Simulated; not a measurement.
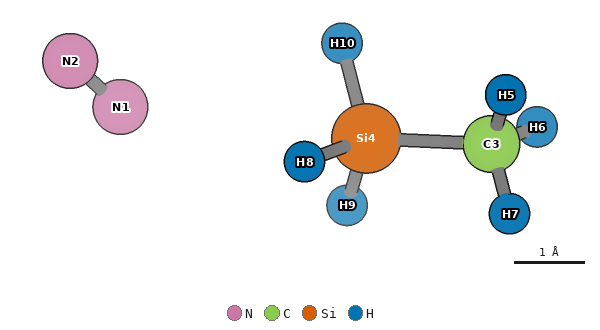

The structure (ball-and-stick view, seen at a tilt; atoms are numbered from 1 in the order of the input).

**Single-point calculation of CH$_{6}$N$_{2}$Si**

CH$_{6}$N$_{2}$Si, SMILES N#N.C[SiH3], computed with RKS PBE0-D4/def2-TZVPPD.

The geometry is a complex of two molecules. The geometry comes from this level: PBE0-D4/def2-TZVP.

### Input
```yaml
crystal:
  periodic: [false, false, false]
  atoms:
    - {symbol: N, position_ang: [-0.034169, 0.630004, -3.482823]}
    - {symbol: N, position_ang: [-0.625361, 0.108073, -4.234487]}
    - {symbol: C, position_ang: [0.045396, -0.317903, 1.924607]}
    - {symbol: Si, position_ang: [0.116518, 0.110860, 0.104913]}
    - {symbol: H, position_ang: [-0.667296, -1.125439, 2.106014]}
    - {symbol: H, position_ang: [-0.264453, 0.547067, 2.515228]}
    - {symbol: H, position_ang: [1.024123, -0.641793, 2.285451]}
    - {symbol: H, position_ang: [0.537040, -1.071005, -0.695901]}
    - {symbol: H, position_ang: [1.087561, 1.210571, -0.140024]}
    - {symbol: H, position_ang: [-1.219358, 0.549466, -0.382880]}
basis:
  gaussian: {orbitals: "def2-TZVPPD.json"}
hamiltonian: {xc: pbe0, dispersion: d4}
output: {orbitals: {seedname: orbitals}}
```

Hardware: 4 threads of Arm Neoverse V2, 23 GiB of memory available, shared host.

Command:
```bash
dft run in.yaml --threads 4 --pin off --events-out ev --progress --plain --max-ram 9574MiB
```

### Log
```
Functional definition: PBE0
  name "PBE0"
  cite "Adamo & Barone, J. Chem. Phys. 110, 6158 (1999) doi:10.1063/1.478522"
  cite "Perdew, Burke & Ernzerhof, Phys. Rev. Lett. 77, 3865 (1996) doi:10.1103/PhysRevLett.77.3865"
  parent pbe
  parameter a = 0.25
  parameter kappa = 0.804
  parameter beta = 0.06672455060314922
  exchange = (1 - a)*pbe_x(kappa = kappa, mu = beta*pi^2/3) + a*exact_x
  correlation = pbe_c(beta = beta)
1208 factors; their error is unknown
mean field evaluation 1: about -11980.8114 eV, gradient 5.2e1 eV
mean field evaluation 2: about -11979.5096 eV, gradient 5.2e1 eV
mean field evaluation 4: about -11986.5548 eV, gradient 1.8e0 eV
mean field evaluation 8: about -11986.5610 eV, gradient 1.4e-1 eV
mean field evaluation 16: about -11986.5821 eV, gradient 3.5e-5 eV
mean field -11986.58209395 eV, -440.4987671554 hartree, gradient 3.5e-5 eV, S^2 0.000000; 0 other end points of the search recorded, 0 dependent functions left out
reference -11986.58212932 eV, -440.4987684554 hartree; 20, 20 occupied and 241, 241 virtual orbitals, 1208 factors
Total energy: -11986.69028072 eV, -440.5027429458 hartree
```

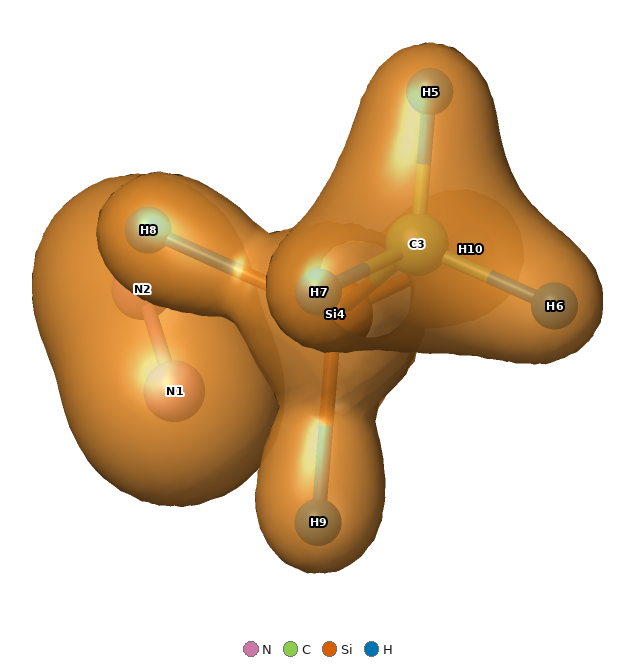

Isosurface of the total electron density at 0.6 e/Å³ (orange), seen at an oblique angle. At this value the surface falls into two separate pieces. It is pinched off along the Si···N (3.63 Å) contacts. On the grid the lowest density along these lines, outside the cores, is 0.02 e/Å³ (Si···N, 3.63 Å), 4.9 e/Å³ (N–N, 1.09 Å), 0.81 e/Å³ (C–Si, 1.87 Å) and 1.9 e/Å³ (C–H, 1.09 Å).

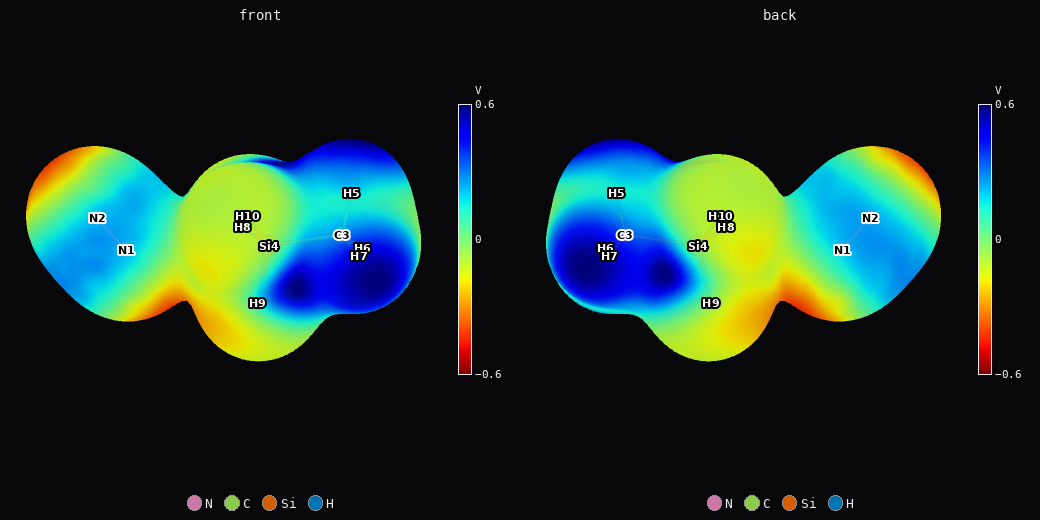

The electrostatic potential painted on the density surface at 0.001 e/bohr³, seen face on and from behind; red is negative and blue positive. A positive charge is drawn to the negative regions and a negative charge to the positive ones.

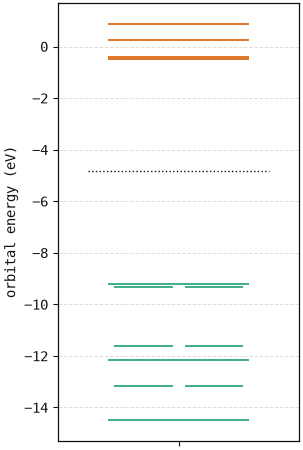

Orbital energies near the frontier; the dotted line parts filled from empty levels, and levels within 0.02 eV of each other stand side by side. Highest filled −9.20 eV, lowest empty −0.48 eV, 8.72 eV apart.

### Summary

| quantity | value |
| --- | --- |
| outcome | converged |
| total energy | −11986.6903 eV |
| mean-field energy | −11986.5821 eV |
| dispersion energy | −0.1082 eV |
| SCF solution under orbital rotations | stable |
| HOMO | −9.20 eV |
| LUMO | −0.48 eV |
| wall time | 2.5 s (CPU time 8.9 s) |
| peak memory | 0.53 GiB |
